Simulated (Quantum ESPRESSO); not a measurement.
# Magnetic state of AlCr2 from several starts

Does AlCr2 prefer parallel or opposed moments, or none?

Calculated with Quantum ESPRESSO 7.5; PBEsol; plane waves with GBRV 1.5 PBEsol potentials, no spin-orbit coupling.

## 1. Set-up

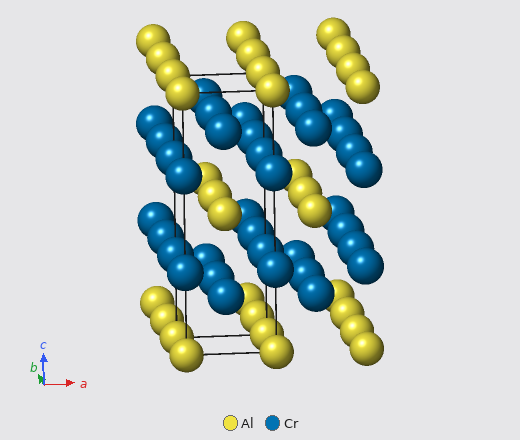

The starting structure, seen slightly off an axis (aluminium yellow, chromium blue). 2×3×1 cells are drawn. This picture shows the conventional cell, with its axes. Some periodic images of atoms are drawn too.

The cell comes from Materials Project 2023-11-01, a database of computed structures, and need not be the stable phase.

## 2. Start 1: ferro ++

The signs are those of the starting moments on the seeded atoms, the atoms that are given a moment.

pw.in

```
&CONTROL
  calculation = 'scf'
  prefix = 'pwscf'
  outdir = './tmp'
  pseudo_dir = './pseudo'
  disk_io = 'nowf'
/
&SYSTEM
  ibrav = 0
  nat = 3
  ntyp = 2
  ecutwfc = 40
  ecutrho = 280
  nbnd = 26
  occupations = 'smearing'
  smearing = 'fd'
  degauss = 0.00734986
  nspin = 2
  starting_magnetization(1) = 0
  starting_magnetization(2) = 0.1786
/
&ELECTRONS
  conv_thr = 6d-09
  electron_maxstep = 150
  mixing_beta = 0.3
/
ATOMIC_SPECIES
Al     26.9815 al_pbesol_v1.uspp.F.UPF
Cr     51.9961 cr_pbesol_v1.5.uspp.F.UPF
CELL_PARAMETERS angstrom
  -1.4653896680    1.4653896680    4.3128422586
   1.4653896680   -1.4653896680    4.3128422586
   1.4653896680    1.4653896680   -4.3128422586
ATOMIC_POSITIONS crystal
Al      0.0000000000    0.0000000000    0.0000000000
Cr      0.3154927300    0.3154927300    0.0000000000
Cr      0.6845072700    0.6845072700    0.0000000000
K_POINTS automatic
12 12 12 0 0 0
```

Launch:

```
> OMP_NUM_THREADS=1 mpirun -n 4 pw.x -nk 4 -in pw.in > pw.out
```

The log of the run:

```text
Program PWSCF v.7.5 starts

     Message from routine setup:
     using ibrav=0 with symmetry is DISCOURAGED, use correct ibrav instead

     K-points division:     npool     =       4
     Subspace diagonalization in iterative solution of the eigenvalue problem:

     G-vector sticks info
     --------------------
     sticks:   dense  smooth     PW     G-vecs:    dense   smooth      PW
     Sum        1419     811    321                19719     8529    2105

     Using Slab Decomposition

     bravais-lattice index     =            0
     lattice parameter (alat)  =       9.0422  a.u.
     unit-cell volume          =     249.9922 (a.u.)^3
     number of atoms/cell      =            3
     number of atomic types    =            2
     number of electrons       =        31.00
     number of Kohn-Sham states=           26
     kinetic-energy cutoff     =      40.0000  Ry
     charge density cutoff     =     280.0000  Ry
     scf convergence threshold =      6.0E-09
     mixing beta               =       0.3000
     number of iterations used =            8  plain     mixing
     Exchange-correlation= SLA  PW   PSX  PSC
                           (   1   4  10   8   0   0   0)

     celldm(1)=   9.042165  celldm(2)=   0.000000  celldm(3)=   0.000000
     celldm(4)=   0.000000  celldm(5)=   0.000000  celldm(6)=   0.000000

     crystal axes: (cart. coord. in units of alat)
               a(1) = (  -0.306252   0.306252   0.901343 )
               a(2) = (   0.306252  -0.306252   0.901343 )
               a(3) = (   0.306252   0.306252  -0.901343 )

     reciprocal axes: (cart. coord. in units 2 pi/alat)
               b(1) = (  0.000000  1.632640  0.554728 )
               b(2) = (  1.632640  0.000000  0.554728 )
               b(3) = (  1.632640  1.632640  0.000000 )

     PseudoPot. # 1 for Al read from file:
     al_pbesol_v1.uspp.F.UPF
     Pseudo is Ultrasoft + core correction, Zval =  3.0
     Generated by new atomic code, or converted to UPF format
     Using radial grid of  893 points,  3 beta functions with:
                l(1) =   0
                l(2) =   1
                l(3) =   2
     Q(r) pseudized with  8 coefficients,  rinner =    0.900   0.900   0.900
                                                       0.900   0.900

     PseudoPot. # 2 for Cr read from file:
     cr_pbesol_v1.5.uspp.F.UPF
     Pseudo is Ultrasoft + core correction, Zval = 14.0
     Generated by new atomic code, or converted to UPF format
     Using radial grid of  857 points,  6 beta functions with:
                l(1) =   0
                l(2) =   0
                l(3) =   1
                l(4) =   1
                l(5) =   2
                l(6) =   2
     Q(r) pseudized with  8 coefficients,  rinner =    0.950   0.950   0.950
                                                       0.950   0.950

     atomic species   valence    mass     pseudopotential
     Al                3.00    26.98150     Al( 1.00)
     Cr               14.00    51.99610     Cr( 1.00)

     Starting magnetic structure
     atomic species   magnetization
     Al              0.000
     Cr              0.179

     16 Sym. Ops., with inversion, found

   Cartesian axes

     site n.     atom                  positions (alat units)
         1        Al     tau(   1) = (   0.0000000   0.0000000   0.0000000  )
         2        Cr     tau(   2) = (  -0.0000000  -0.0000000   0.5687342  )
         3        Cr     tau(   3) = (   0.0000000   0.0000000   1.2339514  )

     number of k points=   163  Fermi-Dirac smearing, width (Ry)=  0.0073

     Number of k-points >= 100: set verbosity='high' to print them.

     Dense  grid:    19719 G-vectors     FFT dimensions: (  50,  50,  50)

     Smooth grid:     8529 G-vectors     FFT dimensions: (  40,  40,  40)

     Check: negative core charge=   -0.000007
     Generating pointlists ...
     new r_m :   0.2253 (alat units)  2.0368 (a.u.) for type    1
     new r_m :   0.2035 (alat units)  1.8399 (a.u.) for type    2

     Initial potential from superposition of free atoms

     starting charge      28.9976, renormalised to      31.0000

     negative rho (up, down):  4.013E-04 2.777E-04
     Starting wfcs are   24 randomized atomic wfcs +    2 random wfcs

     Self-consistent Calculation

     iteration #  1     ecut=    40.00 Ry     beta= 0.30
     Davidson diagonalization with overlap
     ethr =  1.00E-02,  avg # of iterations =  5.6

     negative rho (up, down):  7.763E-04 1.274E-03

     total energy              =    -356.19038182 Ry
     estimated scf accuracy    <       5.70335150 Ry

     total magnetization       =     1.22 Bohr mag/cell
     absolute magnetization    =     1.35 Bohr mag/cell

     iteration #  2     ecut=    40.00 Ry     beta= 0.30
     Davidson diagonalization with overlap
     ethr =  1.00E-02,  avg # of iterations =  2.2

     negative rho (up, down):  3.694E-04 1.337E-03

     total energy              =    -357.29606898 Ry
     estimated scf accuracy    <       0.86753292 Ry

     total magnetization       =     2.10 Bohr mag/cell
     absolute magnetization    =     2.21 Bohr mag/cell

     iteration #  3     ecut=    40.00 Ry     beta= 0.30
     Davidson diagonalization with overlap
     ethr =  2.80E-03,  avg # of iterations =  1.3

     negative rho (up, down):  2.509E-04 1.685E-03

     total energy              =    -357.43362992 Ry
     estimated scf accuracy    <       0.09395036 Ry

     total magnetization       =     1.44 Bohr mag/cell
     absolute magnetization    =     1.61 Bohr mag/cell

     [... further iterations left out ...]

     iteration # 11     ecut=    40.00 Ry     beta= 0.30
     Davidson diagonalization with overlap
     ethr =  3.47E-08,  avg # of iterations =  2.3

     negative rho (up, down):  3.484E-04 3.507E-04

     total energy              =    -357.47392622 Ry
     estimated scf accuracy    <       0.00000085 Ry

     total magnetization       =    -0.00 Bohr mag/cell
     absolute magnetization    =     0.01 Bohr mag/cell

     iteration # 12     ecut=    40.00 Ry     beta= 0.30
     Davidson diagonalization with overlap
     ethr =  2.75E-09,  avg # of iterations =  2.0

     negative rho (up, down):  3.491E-04 3.497E-04

     total energy              =    -357.47392820 Ry
     estimated scf accuracy    <       0.00000045 Ry

     total magnetization       =     0.01 Bohr mag/cell
     absolute magnetization    =     0.01 Bohr mag/cell

     iteration # 13     ecut=    40.00 Ry     beta= 0.30
     Davidson diagonalization with overlap
     ethr =  1.47E-09,  avg # of iterations =  2.0

     negative rho (up, down):  3.495E-04 3.493E-04

     total energy              =    -357.47392888 Ry
     estimated scf accuracy    <       0.00000003 Ry

     total magnetization       =     0.00 Bohr mag/cell
     absolute magnetization    =     0.00 Bohr mag/cell

     iteration # 14     ecut=    40.00 Ry     beta= 0.30
     Davidson diagonalization with overlap
     ethr =  1.10E-10,  avg # of iterations =  2.3

     negative rho (up, down):  3.495E-04 3.493E-04

     Magnetic moment per site  (integrated on atomic sphere of radius R)
     atom   1 (R=0.225)  charge=  1.5051  magn=  0.0001
     atom   2 (R=0.203)  charge= 11.9932  magn= -0.0002
     atom   3 (R=0.203)  charge= 11.9932  magn= -0.0002

     End of self-consistent calculation

     Number of k-points >= 100: set verbosity='high' to print the bands.

     the Fermi energy is    15.3327 ev

!    total energy              =    -357.47392901 Ry
     estimated scf accuracy    <          3.5E-09 Ry
     smearing contrib. (-TS)   =      -0.00596954 Ry
     internal energy E=F+TS    =    -357.46795947 Ry

     The total energy is F=E-TS. E is the sum of the following terms:
     one-electron contribution =    -190.20720408 Ry
     hartree contribution      =     109.60044523 Ry
     xc contribution           =     -48.85878764 Ry
     ewald contribution        =    -228.00241297 Ry

     total magnetization       =    -0.00 Bohr mag/cell
     absolute magnetization    =     0.00 Bohr mag/cell

     convergence has been achieved in  14 iterations

=------------------------------------------------------------------------------=
   JOB DONE.
=------------------------------------------------------------------------------=
```

It took 78 s on 4 MPI ranks of Intel Xeon Platinum 8488C (Sapphire Rapids), shared host; peak memory 0.49 GiB; 5.2 min of CPU time.

Spin moment in the atom's sphere by atom:

```
atom  spin moment in the atom's sphere (μB)
 Al1                                 0.0001
 Cr2                                -0.0002
 Cr3                                -0.0002
```

This step gave:

```yaml
smearing_term_ts: 0.08122 eV
magnetization: 0 μB
absolute_magnetization: 0 μB
final_state: non-magnetic
```

## 3. Run 2, typed as antiferro +−

pw.in, as its differences from that of step 2:

```diff
@@ -10,6 +10,6 @@
   nat = 3
-  ntyp = 2
+  ntyp = 3
   ecutwfc = 40
   ecutrho = 280
-  nbnd = 26
+  nbnd = 23
   occupations = 'smearing'
@@ -20,2 +20,3 @@
   starting_magnetization(2) = 0.1786
+  starting_magnetization(3) = -0.1786
 /
@@ -28,3 +29,4 @@
 Al     26.9815 al_pbesol_v1.uspp.F.UPF
-Cr     51.9961 cr_pbesol_v1.5.uspp.F.UPF
+Cr1    51.9961 cr_pbesol_v1.5.uspp.F.UPF
+Cr2    51.9961 cr_pbesol_v1.5.uspp.F.UPF
 CELL_PARAMETERS angstrom
@@ -35,4 +37,4 @@
 Al      0.0000000000    0.0000000000    0.0000000000
-Cr      0.3154927300    0.3154927300    0.0000000000
-Cr      0.6845072700    0.6845072700    0.0000000000
+Cr1     0.3154927300    0.3154927300    0.0000000000
+Cr2     0.6845072700    0.6845072700    0.0000000000
 K_POINTS automatic
```

The log of the run:

```text
[banner, memory and clock lines left out]
Program PWSCF v.7.5 starts

     Message from routine setup:
     using ibrav=0 with symmetry is DISCOURAGED, use correct ibrav instead

     bravais-lattice index     =            0
     lattice parameter (alat)  =       9.0422  a.u.
     unit-cell volume          =     249.9922 (a.u.)^3
     number of atoms/cell      =            3
     number of atomic types    =            3
     number of electrons       =        31.00
     number of Kohn-Sham states=           23
     kinetic-energy cutoff     =      40.0000  Ry
     charge density cutoff     =     280.0000  Ry
     scf convergence threshold =      6.0E-09
     mixing beta               =       0.3000
     number of iterations used =            8  plain     mixing
     Exchange-correlation= SLA  PW   PSX  PSC
                           (   1   4  10   8   0   0   0)

     celldm(1)=   9.042165  celldm(2)=   0.000000  celldm(3)=   0.000000
     celldm(4)=   0.000000  celldm(5)=   0.000000  celldm(6)=   0.000000

     crystal axes: (cart. coord. in units of alat)
               a(1) = (  -0.306252   0.306252   0.901343 )
               a(2) = (   0.306252  -0.306252   0.901343 )
               a(3) = (   0.306252   0.306252  -0.901343 )

     reciprocal axes: (cart. coord. in units 2 pi/alat)
               b(1) = (  0.000000  1.632640  0.554728 )
               b(2) = (  1.632640  0.000000  0.554728 )
               b(3) = (  1.632640  1.632640  0.000000 )

     PseudoPot. # 1 for Al read from file:
     al_pbesol_v1.uspp.F.UPF
     Pseudo is Ultrasoft + core correction, Zval =  3.0

     PseudoPot. # 2 for Cr read from file:
     cr_pbesol_v1.5.uspp.F.UPF
     Pseudo is Ultrasoft + core correction, Zval = 14.0

     PseudoPot. # 3 for Cr read from file:
     cr_pbesol_v1.5.uspp.F.UPF
     Pseudo is Ultrasoft + core correction, Zval = 14.0

     atomic species   valence    mass     pseudopotential
     Al                3.00    26.98150     Al( 1.00)
     Cr1              14.00    51.99610     Cr( 1.00)
     Cr2              14.00    51.99610     Cr( 1.00)

     Starting magnetic structure
     atomic species   magnetization
     Al              0.000
     Cr1             0.179
     Cr2            -0.179

      8 Sym. Ops. (no inversion) found

   Cartesian axes

     site n.     atom                  positions (alat units)
         1        Al     tau(   1) = (   0.0000000   0.0000000   0.0000000  )
         2        Cr1    tau(   2) = (  -0.0000000  -0.0000000   0.5687342  )
         3        Cr2    tau(   3) = (   0.0000000   0.0000000   1.2339514  )

     number of k points=   163  Fermi-Dirac smearing, width (Ry)=  0.0073

     Number of k-points >= 100: set verbosity='high' to print them.

     Dense  grid:    19719 G-vectors     FFT dimensions: (  50,  50,  50)

     Smooth grid:     8529 G-vectors     FFT dimensions: (  40,  40,  40)

     Check: negative core charge=   -0.000007
     Generating pointlists ...
     new r_m :   0.2253 (alat units)  2.0368 (a.u.) for type    1
     new r_m :   0.2035 (alat units)  1.8399 (a.u.) for type    2
     new r_m :   0.2035 (alat units)  1.8399 (a.u.) for type    3

     Initial potential from superposition of free atoms

     starting charge      28.9976, renormalised to      31.0000

     negative rho (up, down):  3.395E-04 3.395E-04
     Starting wfcs are   24 randomized atomic wfcs

     Self-consistent Calculation

     iteration #  1     ecut=    40.00 Ry     beta= 0.30
     Davidson diagonalization with overlap
     ethr =  1.00E-02,  avg # of iterations =  5.1

     negative rho (up, down):  1.016E-03 1.016E-03

     total energy              =    -356.30852355 Ry
     estimated scf accuracy    <       5.42202292 Ry

     total magnetization       =    -0.00 Bohr mag/cell
     absolute magnetization    =     1.68 Bohr mag/cell

     iteration #  2     ecut=    40.00 Ry     beta= 0.30
     Davidson diagonalization with overlap
     ethr =  1.00E-02,  avg # of iterations =  2.8

     negative rho (up, down):  1.027E-03 1.028E-03

     total energy              =    -357.36775697 Ry
     estimated scf accuracy    <       0.62630867 Ry

     total magnetization       =     0.00 Bohr mag/cell
     absolute magnetization    =     3.23 Bohr mag/cell

     [... further iterations left out ...]

     iteration # 19     ecut=    40.00 Ry     beta= 0.30
     Davidson diagonalization with overlap
     ethr =  1.31E-10,  avg # of iterations =  2.2

     negative rho (up, down):  3.494E-04 3.494E-04

     total energy              =    -357.47392888 Ry
     estimated scf accuracy    <       0.00000002 Ry

     total magnetization       =    -0.00 Bohr mag/cell
     absolute magnetization    =     0.00 Bohr mag/cell

     iteration # 20     ecut=    40.00 Ry     beta= 0.30
     Davidson diagonalization with overlap
     ethr =  5.50E-11,  avg # of iterations =  3.2

     negative rho (up, down):  3.494E-04 3.494E-04

     Magnetic moment per site  (integrated on atomic sphere of radius R)
     atom   1 (R=0.225)  charge=  1.5052  magn=  0.0000
     atom   2 (R=0.203)  charge= 11.9932  magn=  0.0000
     atom   3 (R=0.203)  charge= 11.9932  magn= -0.0001

     End of self-consistent calculation

     Number of k-points >= 100: set verbosity='high' to print the bands.

     the Fermi energy is    15.3327 ev

!    total energy              =    -357.47392901 Ry
     estimated scf accuracy    <          4.1E-09 Ry
     smearing contrib. (-TS)   =      -0.00596954 Ry
     internal energy E=F+TS    =    -357.46795947 Ry

     The total energy is F=E-TS. E is the sum of the following terms:
     one-electron contribution =    -190.20678015 Ry
     hartree contribution      =     109.59996235 Ry
     xc contribution           =     -48.85872870 Ry
     ewald contribution        =    -228.00241297 Ry

     total magnetization       =    -0.00 Bohr mag/cell
     absolute magnetization    =     0.00 Bohr mag/cell

     convergence has been achieved in  20 iterations
```

The job ended after 1.7 min (4 MPI ranks; peak memory 0.49 GiB).

Spin moment in the atom's sphere by atom:

```
atom  spin moment in the atom's sphere (μB)
 Al1                                 0.0000
 Cr2                                 0.0000
 Cr3                                -0.0001
```

Numbers from this step:

- smearing term TS: 0.08122 eV
- magnetization: 0 μB
- absolute magnetization: 0 μB
- final state: non-magnetic

(Part 1 of 2 ends here.)

[Logs and program files are shortened in this print: banners, set-up blocks, solver, clock and traceback lines can be left out without a mark of their own.]

[Logs are printed without paths, hosts, clocks, repeated set-up lines and the standing remarks that a program may print on its own settings, such as how far it seeks lower states.]

[Hosts, paths, dates, database ids (printed as entryN), source tags and the programs' standing remarks are cut or masked in the printed files.]

[Where a cell is said to come from a database of computed structures, the database is the Materials Project.]
